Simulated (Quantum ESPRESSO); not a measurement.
System: NiAs-type AuSn, space group P6_3/mmc (No. 194), 4 atoms in the cell.

Space group P6_3/mmc (No. 194). a = 4.314 Å, b = 4.314 Å, c = 5.512 Å, α = 90.00°, β = 90.00°, γ = 120.00°
```json
{"atom": "Au", "site": "2a", "symmetry": "-3m.", "x": "0.0000", "y": "0.0000", "z": "0.5000"}
{"atom": "Sn", "site": "2c", "symmetry": "-6m2", "x": "0.6667", "y": "0.3333", "z": "0.7500"}
```

Level of theory: PBE, JTH 2.0 PBE, no spin polarisation, no spin-orbit coupling, 5×5×4 k mesh, 490 eV cutoff, Fermi-Dirac smearing of 0.05 eV; code Quantum ESPRESSO 7.5.

What does the calculation give for the electronic structure? The path is Γ–M–K–Γ–A–L–H–A|L–M|K–H.

A metal: bands cross the Fermi level along this path. Bands cross the Fermi level on Γ–M, M–K, K–Γ, Γ–A, A–L, L–H, H–A and L–M, and not on K–H. At Γ the nearest levels lie 0.95 eV below and 0.84 eV above the Fermi level.

The k mesh is coarse. Spin-orbit coupling is left out, which matters for Au and Sn. The cell is at 6 GPa in this functional. Bands are joined in order of energy, so crossings between the computed points show as kinks or gaps.

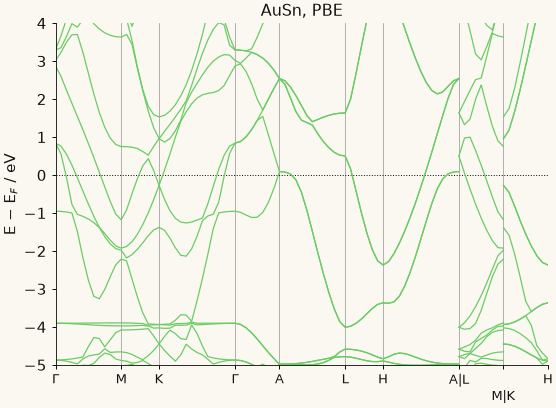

Band structure. Energies are counted from the Fermi level.

Run time: the Quantum ESPRESSO run behind this (4 atoms in its input) needed 9.5 min of wall time on one thread of Arm Neoverse V1. The host was shared with other jobs.
